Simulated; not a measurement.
# Migration path: V_S in MgIn₂S₄

An S vacancy in MgIn₂S₄ (Fd3̄m), in a supercell of 56 atoms. A path for an S atom between two relaxed sites was found by the nudged elastic band method with three images, the highest of which climbs to the saddle (PBEsol). Points are images; the line only guides the eye.

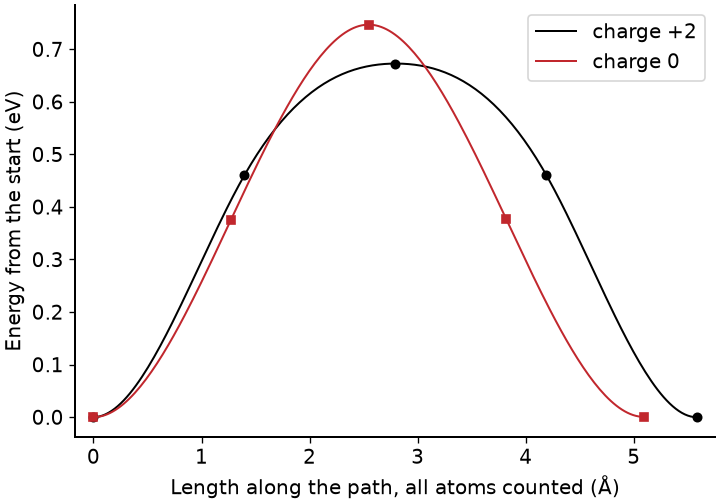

The hop is easiest in charge state +2 and hardest in 0. The barrier in charge state +2 is 0.67 eV, the same both ways to within 0.01 eV. At the highest image the moving S atom is 2.46 Å from its nearest neighbour, an In atom, against 2.48 Å from a Mg atom at the start. The barrier in charge state 0 is 0.75 eV, the same both ways to within 0.01 eV. With an assumed attempt frequency of 10¹³ per second, that means about 50 hops per second at 300 K in charge state +2. No image-charge correction is applied; it largely cancels along a path at fixed charge.

Unless a measurement is named, the values are calculated.

Run times and hardware (nudged elastic band, PBEsol, Mg8In16S31, 55 atoms, k-mesh 1×1×1, cutoff 420 eV), all on 4 threads of Intel Xeon 6975P-C (Granite Rapids), shared host:

| charge | wall time |
| --- | --- |
| +2 | 2.8 min |
| 0 | 2.6 min |
